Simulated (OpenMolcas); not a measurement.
## Multiconfigurational calculation, with input and output: Cr³⁺

System: Cr³⁺, among 6 point charges of −1 e at 2 Å, trigonal prism (D3h), axial distortion 1.02, whose field is part of the energies.
Method: state-averaged SS-CASPT2, IPEA shift 0.25, imaginary shift 0.1 hartree, closed shells 3s 3p correlated, active space 3 electrons in the shell 3d, basis ANO-RCC-VDZP, DKH2 scalar Hamiltonian, spin-orbit coupling by RASSI with atomic mean-field integrals (OpenMolcas).

## Input
```
&GATEWAY
Coord
1

Cr 0.0 0.0 0.0
Basis=ANO-RCC-VDZP
Group=NoSym
NoMove
AngMom=0.0 0.0 0.0
AMFI
XField
6 Angstrom 0
1.533927 0.000000 1.283381 -1.000000
-0.766964 1.328420 1.283381 -1.000000
-0.766964 -1.328420 1.283381 -1.000000
1.533927 0.000000 -1.283381 -1.000000
-0.766964 1.328420 -1.283381 -1.000000
-0.766964 -1.328420 -1.283381 -1.000000
&SEWARD
&RASSCF
FileOrb=start.orb
Symmetry=1
Spin=4
nActEl=3 0 0
Inactive=9
Ras2=5
CIRoot=10 10 1
SDav=10
CIMx=300
Iter=120 100
PrWF=0.3
OrbListing=Nothing
MaxOrb=0
>>> COPY $Project.JobIph JOB001
&RASSCF
FileOrb=start.orb
Symmetry=1
Spin=2
nActEl=3 0 0
Inactive=9
Ras2=5
CIRoot=40 40 1
SDav=40
CIMx=300
Iter=120 100
PrWF=0.3
OrbListing=Nothing
MaxOrb=0
>>> COPY $Project.JobIph JOB002
&RASSI
NrOfJobIphs=2 10 40
1 2 3 4 5 6 7 8 9 10
1 2 3 4 5 6 7 8 9 10 11 12 13 14 15 16 17 18 19 20 21 22 23 24 25 26 27
28 29 30 31 32 33 34 35 36 37 38 39 40
IphNames
JOB001
JOB002
EJob
SpinOrbit
DIPRint=1.0
SOCoupling=1000.0
Subsets=2
Property=9
'ANGMOM' 1 'ANGMOM' 2 'ANGMOM' 3 'MLTPL  1' 1 'MLTPL  1' 2 'MLTPL  1' 3
'AMFI' 1 'AMFI' 2 'AMFI' 3
SOProperty=3
'ANGMOM' 1 'ANGMOM' 2 'ANGMOM' 3
>>> COPY JOB001 $Project.JobIph
&CASPT2
Multistate=10 1 2 3 4 5 6 7 8 9 10
NoMult
Frozen=5
IPEA=0.25
Imaginary=0.1
MaxIter=60
WThr=0.0 0.3 0.05
PrWF=0.5
NoMix
>>> COPY JOB002 $Project.JobIph
&CASPT2
Multistate=40 1 2 3 4 5 6 7 8 9 10 11 12 13 14 15 16 17 18 19 20 21 22
23 24 25 26 27 28 29 30 31 32 33 34 35 36 37 38 39 40
NoMult
Frozen=5
IPEA=0.25
Imaginary=0.1
MaxIter=60
WThr=0.0 0.3 0.05
PrWF=0.5
NoMix
```

The file start.orb holds starting orbitals from an earlier step. A driver script formed the levels outside the program, from RASSI's spin-orbit matrix and the CASPT2 energies (for multi-state variants, the effective Hamiltonian), averaged over the components of each term or state. The log and the time are those of the CASPT2 step.

Hardware: 1 thread of Arm Neoverse V1, 24 GiB of memory available, shared host.

Launched with:
```bash
OMP_NUM_THREADS=1 MOLCAS_MEM=1689 MOLCAS_PROJECT=a pymolcas a.inp > a.log  # once for each step of the input, in one work folder
```

## Output (extracts)
```
--- CASPT2 ---
Orbital specifications:
      -----------------------

      Symmetry species                           1
                                                 a
      Frozen orbitals                            5
      Inactive orbitals                          4
      Active orbitals                            5
      Secondary orbitals                        20
      Deleted orbitals                           0
      Number of basis functions                 34
Type of calculation                        SS-CASPT2
      Fock operator                              state-specific
      IPEA shift                                 0.25
      Real shift                                 0.00
      Imaginary shift                            0.10
      The input orbitals will be transformed to quasi-canonical
Reference energy:       -1052.5327558812
      E2 (Non-variational):      -0.2568140855
      Shift correction:          -0.0000831457
      E2 (Variational):          -0.2568972312
      Total energy:           -1052.7896531125
      Residual norm:              0.0000003753
      Reference weight:           0.95873
      Contributions to the CASPT2 correlation energy
      Active & Virtual Only:         -0.0163551390
      One Inactive Excited:          -0.1118469598
      Two Inactive Excited:          -0.1286119867
Reference energy:       -1052.5270262715
      E2 (Non-variational):      -0.2578526020
      Shift correction:          -0.0000856603
      E2 (Variational):          -0.2579382623
      Total energy:           -1052.7849645338
      Residual norm:              0.0000008429
      Reference weight:           0.95820
      Contributions to the CASPT2 correlation energy
      Active & Virtual Only:         -0.0165514707
      One Inactive Excited:          -0.1123052218
      Two Inactive Excited:          -0.1289959095
::    CASPT2 Root  1     Total energy:  -1052.78965311
::    CASPT2 Root  2     Total energy:  -1052.78496453
::    CASPT2 Root  3     Total energy:  -1052.78496458
::    CASPT2 Root  4     Total energy:  -1052.78253253
::    CASPT2 Root  5     Total energy:  -1052.78252993
::    CASPT2 Root  6     Total energy:  -1052.77207795
::    CASPT2 Root  7     Total energy:  -1052.77128242
::    CASPT2 Root  8     Total energy:  -1052.71853746
::    CASPT2 Root  9     Total energy:  -1052.71853734
::    CASPT2 Root 10     Total energy:  -1052.70404038
--- CASPT2 ---
Orbital specifications:
      -----------------------

      Symmetry species                           1
                                                 a
      Frozen orbitals                            5
      Inactive orbitals                          4
      Active orbitals                            5
      Secondary orbitals                        20
      Deleted orbitals                           0
      Number of basis functions                 34
Type of calculation                        SS-CASPT2
      Fock operator                              state-specific
      IPEA shift                                 0.25
      Real shift                                 0.00
      Imaginary shift                            0.10
      The input orbitals will be transformed to quasi-canonical
Reference energy:       -1052.4487833406
      E2 (Non-variational):      -0.2669065089
      Shift correction:          -0.0001054903
      E2 (Variational):          -0.2670119992
      Total energy:           -1052.7157953398
      Residual norm:              0.0000004157
      Reference weight:           0.95518
      Contributions to the CASPT2 correlation energy
      Active & Virtual Only:         -0.0200549035
      One Inactive Excited:          -0.1169184634
      Two Inactive Excited:          -0.1299331420
Reference energy:       -1052.4487833406
      E2 (Non-variational):      -0.2666994987
      Shift correction:          -0.0001055665
      E2 (Variational):          -0.2668050652
      Total energy:           -1052.7155884058
      Residual norm:              0.0000004174
      Reference weight:           0.95524
      Contributions to the CASPT2 correlation energy
      Active & Virtual Only:         -0.0200598807
      One Inactive Excited:          -0.1169242221
      Two Inactive Excited:          -0.1297153959
::    CASPT2 Root  1     Total energy:  -1052.71579534
::    CASPT2 Root  2     Total energy:  -1052.71558841
::    CASPT2 Root  3     Total energy:  -1052.71462251
::    CASPT2 Root  4     Total energy:  -1052.71461053
::    CASPT2 Root  5     Total energy:  -1052.71323145
::    CASPT2 Root  6     Total energy:  -1052.71321821
::    CASPT2 Root  7     Total energy:  -1052.71172187
::    CASPT2 Root  8     Total energy:  -1052.71022064
::    CASPT2 Root  9     Total energy:  -1052.71022077
::    CASPT2 Root 10     Total energy:  -1052.68764956
::    CASPT2 Root 11     Total energy:  -1052.68764766
::    CASPT2 Root 12     Total energy:  -1052.69526870
::    CASPT2 Root 13     Total energy:  -1052.69239670
::    CASPT2 Root 14     Total energy:  -1052.69239463
::    CASPT2 Root 15     Total energy:  -1052.68304059
::    CASPT2 Root 16     Total energy:  -1052.68308422
::    CASPT2 Root 17     Total energy:  -1052.68290596
::    CASPT2 Root 18     Total energy:  -1052.68290169
::    CASPT2 Root 19     Total energy:  -1052.68153158
::    CASPT2 Root 20     Total energy:  -1052.68153509
::    CASPT2 Root 21     Total energy:  -1052.68184780
::    CASPT2 Root 22     Total energy:  -1052.68184784
::    CASPT2 Root 23     Total energy:  -1052.68860353
::    CASPT2 Root 24     Total energy:  -1052.67220515
::    CASPT2 Root 25     Total energy:  -1052.67517747
::    CASPT2 Root 26     Total energy:  -1052.67517745
::    CASPT2 Root 27     Total energy:  -1052.67975645
::    CASPT2 Root 28     Total energy:  -1052.67978889
::    CASPT2 Root 29     Total energy:  -1052.62223474
::    CASPT2 Root 30     Total energy:  -1052.62219505
```

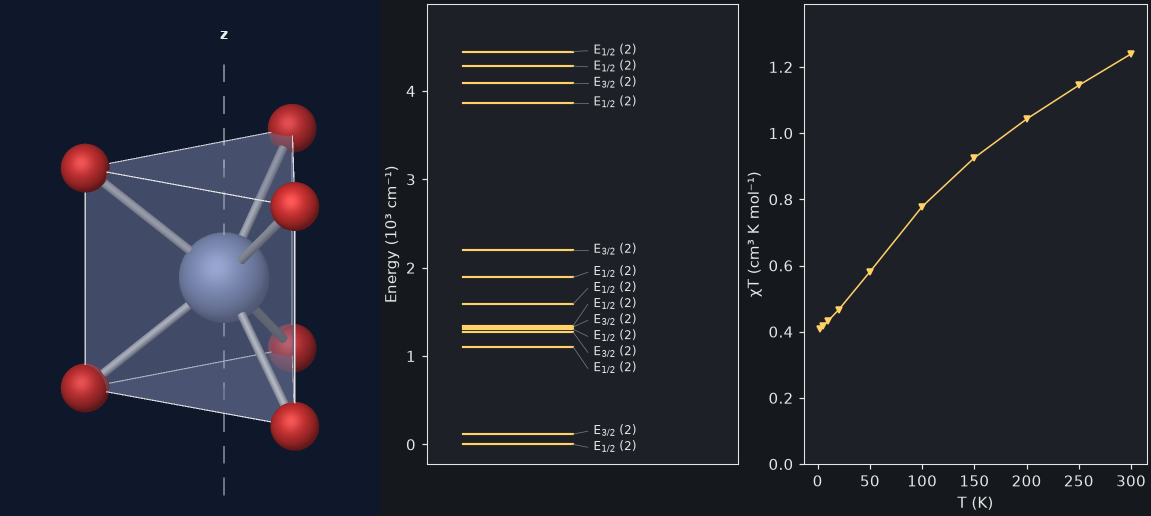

*Cr³⁺ (3d³) among 6 point charges of −1 e at 2 Å, arranged as: trigonal prism (D3h), axial distortion 1.02, with its levels and susceptibility. Labels give the representation in O, Td, D4 or D3 as the site allows (double group for half-integer spin) where it could be assigned and, in brackets, the degeneracy; spin-free states, where drawn, share the zero of the spin-orbit levels. Powder susceptibility by Van Vleck's formula.*

The ground level is E₁/₂, a Kramers doublet, 100 % from states of spin multiplicity 4. Its principal g values are 1.98, 2.11 and 2.11. The next level lies at 117 cm⁻¹ (E₃/₂). χT is 0.407 cm³ K mol⁻¹ at 2 K and 1.24 at 300 K, an effective moment of 3.15 μB.

## Key numbers

- outcome: converged
- energy of the lowest spin-free term: −1052.78965 hartree
- energy of the lowest spin-orbit level: −1052.79058 hartree
- CASPT2 correlation energy: −0.2569 hartree
- largest spread among components of a term: 174.6 cm⁻¹
- lowest reference weight: 0.949
- wall time: 4.7 s

## Notes

The components of ⁴E, which symmetry makes degenerate, are split by 175 cm⁻¹ in CASPT2. This is an artefact; the levels of such states rest on averages and are uncertain by about as much. Caveats: point charges lack covalency, field too small at true ligand charges.
